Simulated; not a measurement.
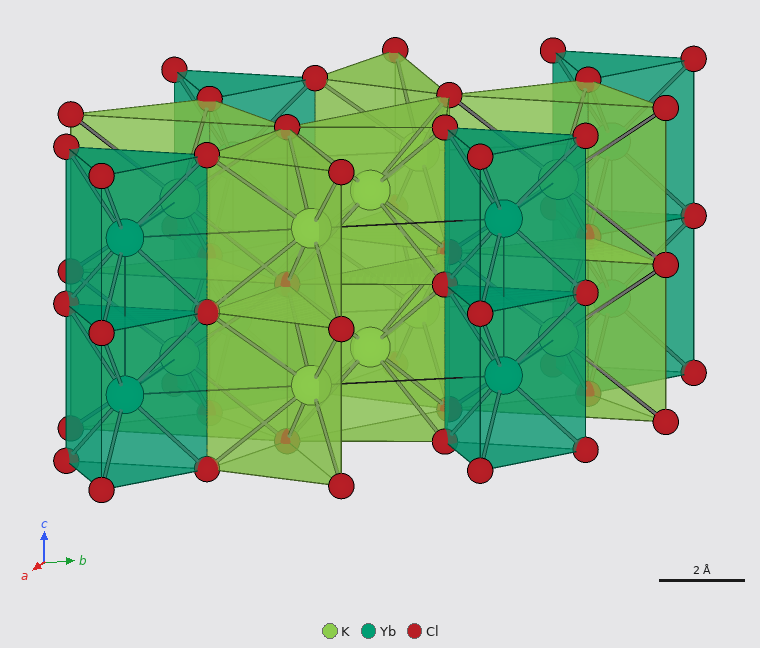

The structure as given in the input (polyhedral view of the cell of the calculation, seen slightly off an axis; polyhedra are completed across the faces of the cell). An atom can appear more than once, as a periodic image.

Single-point calculation, with input and output: K3YbCl5

The run: single-point calculation of K3YbCl5 (P-62m, 9 atoms in the cell). Method and program: DFT PBE, scalar-relativistic, plane waves, PAW, no spin polarisation.

The structure was made by a generator, so it may or may not be a known phase.

Input
```yaml
crystal:
  lattice:
    - [9.2723869075, 0.0, 0.0]
    - [-4.6361934537, 8.0301226156, 0.0]
    - [0.0, 0.0, 3.8130641526]
  atoms:
    - { symbol: K, position: [0.4925806323, 0.0, 0.0] }
    - { symbol: K, position: [0.0, 0.4925806323, 0.0] }
    - { symbol: K, position: [0.5074193677, 0.5074193677, 0.0] }
    - { symbol: Yb, position: [0.0, 0.0, 0.0] }
    - { symbol: Cl, position: [0.2165581423, 0.0, 0.5] }
    - { symbol: Cl, position: [0.0, 0.2165581423, 0.5] }
    - { symbol: Cl, position: [0.7834418577, 0.7834418577, 0.5] }
    - { symbol: Cl, position: [0.3333333333, 0.6666666667, 0.5] }
    - { symbol: Cl, position: [0.6666666667, 0.3333333333, 0.5] }
basis:
  ecutwfc: 420
kpoints:
  mp_grid: { grid: [6, 6, 10] }
hamiltonian:
  xc: pbe
scf:
  occupations: { method: gaussian, width: 0.02 }
output:
  forces: false
  stress: false
  eigenvalues: true
  eigenstates:
    kpoints:
      - [-0.020833, 0.010417, 0.0]
      - [0.008681924, -0.004340462, 0.0]
      - [-0.050347924, 0.025174462, 0.0]
      - [-0.020833, 0.035977674, 0.0]
      - [-0.020833, -0.015143674, 0.0]
      - [-0.020833, 0.010417, 0.01213736]
      - [-0.020833, 0.010417, -0.01213736]
      - [3.7203e-05, 0.018056025, 0.0]
      - [-0.041703203, 0.002777975, 0.0]
      - [3.7203e-05, -1.8102e-05, 0.00858241]
      - [-0.041703203, 0.020852102, -0.00858241]
      - [-0.020833, 0.028491126, 0.00858241]
      - [-0.020833, -0.007657126, -0.00858241]
      - [-0.003792551, 0.016654237, 0.007007508]
      - [-0.037873449, 0.004179763, -0.007007508]
      - [0.0, 0.0, 0.0]
      - [0.029514924, -0.014757462, 0.0]
      - [-0.029514924, 0.014757462, 0.0]
      - [0.0, 0.025560674, 0.0]
      - [0.0, -0.025560674, 0.0]
      - [0.0, 0.0, 0.01213736]
      - [0.0, 0.0, -0.01213736]
      - [0.020870203, 0.007639025, 0.0]
      - [-0.020870203, -0.007639025, 0.0]
      - [0.020870203, -0.010435102, 0.00858241]
      - [-0.020870203, 0.010435102, -0.00858241]
      - [0.0, 0.018074126, 0.00858241]
      - [0.0, -0.018074126, -0.00858241]
      - [0.017040449, 0.006237237, 0.007007508]
      - [-0.017040449, -0.006237237, -0.007007508]
    e_range: [-1.83272, 1.83272]
checkpoint:
  read: start.run
  write: ck
  compress: false
  write_wavefunctions: false
  write_every: 100000
```

Launch command:
```bash
dft run input.yaml --threads 1 --pin off --max-ram 2560MiB --backend cpu --events-out ev --progress --plain --runs-dir out
```

Output
```
Warning: checkpoint.read: basis.xc_grid differs: saved 2, current 1 (points along each axis for each point of the dense box; where the key is left out runs that use forces, runs that use the stress, dielectric runs by a finite field, finite-displacement phonons, runs of phonons.displacement_patterns under a GGA or a meta-GGA, phonons by method: dfpt, dielectric runs by the response, runs on support functions, runs on PAW files under a meta-GGA or a hybrid on one, runs at kind: all_electron or under a hybrid on a GGA, runs under a text's formulas of a gradient, and runs on PAW files that evaluate rPW86 or Becke's exchange or LYP's correlation can take a finer level, which can go by the root key accuracy; a number is taken as typed: the saved number, typed, holds this deck to the state's level, where the deck is accepted there); the SCF iterates at this deck's level from the saved density; a trajectory continued from that state goes on on another energy surface; basis.xc_grid: 2, typed and accepted, keeps it on the saved one
Engine: dft, x86_64-unknown-linux-gnu
Pseudopotentials: kind: paw
Pseudopotential: K, paw, valence charge 9, recommended cutoff 420 eV (normal), K.paw
Pseudopotential: Yb, paw, valence charge 24, recommended cutoff 420 eV (normal), Yb.paw
Pseudopotential: Cl, paw, valence charge 7, recommended cutoff 420 eV (normal), Cl.paw
Functional definition: PBE
  parameter kappa = 0.804
  parameter beta = 0.06672455060314922
  exchange = pbe_x(kappa = kappa, mu = beta*pi^2/3)
  correlation = pbe_c(beta = beta)
Crystal: 9 atoms, lattice volume = 283.915 Å³
Basis set: ecut = 420 eV, 5581 PW (Γ)
Bands: 52, of which v1, the nominal top of the filled ones, is band 43 counted from 1 (42 counted from 0)
Symmetry: 12 space group operations
Space group: P-62m (ITA 189), of the structure as read, at distance tolerance 6.6e-5 Å
k-points: 42 of 360 (time reversal used)
Non-local potential: K, projectors of the file, l = 0: 3, l = 1: 2, l = 2: 2
Non-local potential: Yb, projectors of the file, l = 0: 3, l = 1: 2, l = 2: 2, l = 3: 3
Non-local potential: Cl, projectors of the file, l = 0: 2, l = 1: 2, l = 2: 2
PAW form: soft (Blöchl's): semilocal exchange-correlation on the pseudo side does not see the compensation charge
PAW one-centre angular grid: K, 110 points (default); XC on 64 Gauss nodes
PAW one-centre angular grid: Yb, 590 points (default); XC on 64 Gauss nodes
PAW one-centre angular grid: Cl, 110 points (default); XC on 64 Gauss nodes
Initial density: read from a saved state, or passed on in memory by an earlier SCF of this step, an earlier step, the calling program or the single point that the run made first
Initial wavefunctions: pseudopotential atomic-orbital guess
Functional: x = pbe(κ = 0.804, μ = 0.2195149727645171), c = pbe(β = 0.06672455060314922)
iter 1 solved again at ethr=7.03e-7 eV; its pass at ethr=3.10e-3 eV (dr2=6.05e-4 eV) is discarded
SCF iter   1: F=—  HF=-23823.573075 eV  |F-HF|=—  |Δ(HF+E_count)|=         —  Δρ=1.72e-6  dr2=1.30e-8  ethr=7.03e-7  ⟨swp⟩=3.8  Hψ=16187  notcnv=0
eigensolver tolerance schedule: the retry pair's looser diagonalisation over-reported the residual by 46630.66 of it (diagonalisation noise at an unbounded share of the residual, at the tolerance the schedule requests for it); recorded, not acted on — ethr = c·dr2/N_el stays at c = 1.0e-1
preconditioner: auto → Resta (q_TF=auto, 2.236 Å⁻¹)  ε∞=3.8  [insulator: Δε(μ)=0.333 eV  Ē_g=11.114 eV  σ=0.020 eV  W_gap=1.00  n_scr=56 (ndim 8)  ℏωp=18.7 eV  f_vac=0.163  D(μ)=0.00/eV (n_scr^D=0)  ε∞_Penn≈3.8]
SCF iter   2: F=—  HF=-23823.573353 eV  |F-HF|=—  |Δ(HF+E_count)|=   2.78e-4  Δρ=1.30e-6  dr2=4.02e-9  ethr=1.51e-11  ⟨swp⟩=9.3  Hψ=12171  notcnv=0
SCF iter   3: F=-23823.573353 eV  HF=-23823.573353 eV  |F-HF|=1.93e-10  |Δ(HF+E_count)|=  8.22e-10  Δρ=1.44e-6  dr2=5.73e-9  ethr=4.67e-12  ⟨swp⟩=1.2  Hψ=6612  notcnv=0
SCF 1 converged in 3 iterations: F = -23823.573353 eV  dr2 = 5.73e-9
  greatest PAW one-centre occupation: 0.996 electrons in one spin orbital (limit 2), on the Yb atom at site 3 (counted from 0), in its partial waves of l = 0
NSCF: frozen V_eff on 30 k-points
SCF converged after 3 iterations
Free energy (F): -23823.573353 eV
Harris-Foulkes:  -23823.573353 eV  (|F-HF|=1.93e-10)
Internal energy: -23823.573353 eV  (E = F + TS)
E sigma→0 (E₀):  -23823.573353 eV
Fermi energy:    5.779147 eV
--- Per-component energies (eV) ---
  E_band       = -538.434478
  E_kinetic    = 1921.940182
  E_local      = -11947.243642  (includes V_loc(G=0)·N_el)
  E_nonlocal   = 742.558116
  E_hartree    = 5010.128283
  E_xc         = -1106.263008
  E_vxc        = -1310.408783  (∫ρ·V_xc dr)
  E_paw        = -13003.182516  (= ΣΔE_a)
  E_vpaw       = 34.469117  (= ΣTr[D̂ρ^β])
  E_aug_tail   = 0.000441  (compensation charges beyond the density's cutoff)
  E_ewald      = -5441.511209
  E_smearing   = -0.000000  (= −TS)
  E_closure    = -0.000000  (closes the sum)
  Σ components = -23823.573353   (vs F -23823.573353, Δ=0.00e0)
--- Band table (eV; the first three rows and the last of 42) ---
  k-point 0: bands = ["-46.0652", "-26.1316", "-26.1288", "-26.1288", "-18.6991", "-18.6991", "-18.4911", "-11.5439", "-11.1815", "-11.1815", "-10.4192", "-10.0735", "-9.6315", "-9.6221", "-9.6221", "-9.5418", "-9.5418", "-9.5295", "-9.5225", "-9.5225", "-9.1692", "-0.9435", "-0.0280", "-0.0280", "0.6241", "0.6241", "0.6634", "0.6634", "0.8783", "1.0412", "1.5082", "1.5082", "1.7237", "1.7237", "2.2338", "2.3325", "5.4913", "5.5394", "5.5683", "5.5683", "5.5738", "5.5738", "5.6107", "5.9434", "7.2808", "8.0114", "8.0114", "8.6877", "8.6877", "9.2597", "9.5763", "9.5763"]
  k-point 1: bands = ["-46.0647", "-26.1297", "-26.1270", "-26.1270", "-18.6945", "-18.6945", "-18.5144", "-11.5078", "-11.1791", "-11.1791", "-10.3882", "-10.0877", "-9.6309", "-9.6270", "-9.6270", "-9.5435", "-9.5435", "-9.5380", "-9.5380", "-9.5205", "-9.1920", "-0.8773", "-0.0367", "-0.0367", "0.5349", "0.5349", "0.6798", "0.6916", "0.6916", "1.0593", "1.5301", "1.5301", "1.7241", "1.7241", "2.1157", "2.1636", "5.4956", "5.5368", "5.5562", "5.5562", "5.5801", "5.5838", "5.5838", "6.2091", "7.4670", "8.0260", "8.0260", "8.7800", "8.7800", "9.4666", "9.4666", "9.4820"]
  k-point 2: bands = ["-46.0636", "-26.1248", "-26.1222", "-26.1222", "-18.6823", "-18.6823", "-18.5745", "-11.4137", "-11.1732", "-11.1732", "-10.2996", "-10.1256", "-9.6430", "-9.6430", "-9.6304", "-9.5937", "-9.5937", "-9.5287", "-9.5287", "-9.4935", "-9.2593", "-0.7086", "-0.0751", "-0.0751", "0.2313", "0.3889", "0.3889", "0.7002", "0.7002", "1.1077", "1.5920", "1.5920", "1.7256", "1.7256", "1.7673", "1.8285", "5.5036", "5.5295", "5.5443", "5.5468", "5.5468", "5.5902", "5.5902", "6.8183", "7.9784", "7.9784", "7.9842", "8.9747", "8.9747", "9.4250", "9.4250", "9.7215"]
  k-point 41: bands = ["-46.0607", "-26.1107", "-26.1107", "-26.1096", "-18.7258", "-18.6500", "-18.6500", "-11.1708", "-11.1708", "-11.1522", "-10.1240", "-10.1240", "-9.7471", "-9.6570", "-9.6476", "-9.6476", "-9.5337", "-9.5337", "-9.5318", "-9.5318", "-9.5045", "-0.8065", "-0.2061", "-0.2061", "-0.1324", "0.0345", "0.0345", "0.8351", "0.8351", "0.9903", "1.0511", "1.0511", "1.7435", "1.7742", "1.7742", "1.8595", "5.4955", "5.5065", "5.5240", "5.5586", "5.5586", "5.5829", "5.5829", "7.5128", "7.5128", "8.6217", "9.1728", "9.4174", "9.5903", "9.6157", "9.6157", "9.8434"]
```

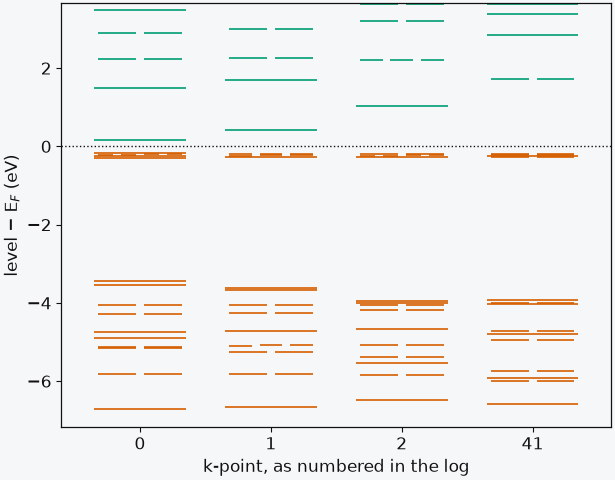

Kohn–Sham levels near the Fermi level (dotted) at the few k-points that the log prints; levels within 0.02 eV of each other stand side by side. Among these points the highest filled and lowest empty levels are 0.33 eV apart, which is the gap on the mesh.

Summary

| quantity | value |
| --- | --- |
| outcome | converged |
| space group (tolerance 0.01 Å) | P-62m (189) |
| electrons treated | 86 |
| free energy | −23823.5734 eV |
| Fermi energy | 5.779 eV |
| gap on the k-point mesh | 0.33 eV |
| hardware | 1 thread of Intel Xeon @ 2.50GHz (Skylake/Cascade Lake), 189 GiB of memory available, shared host |
| wall time | 2.8 min |
| peak memory | 0.71 GiB |
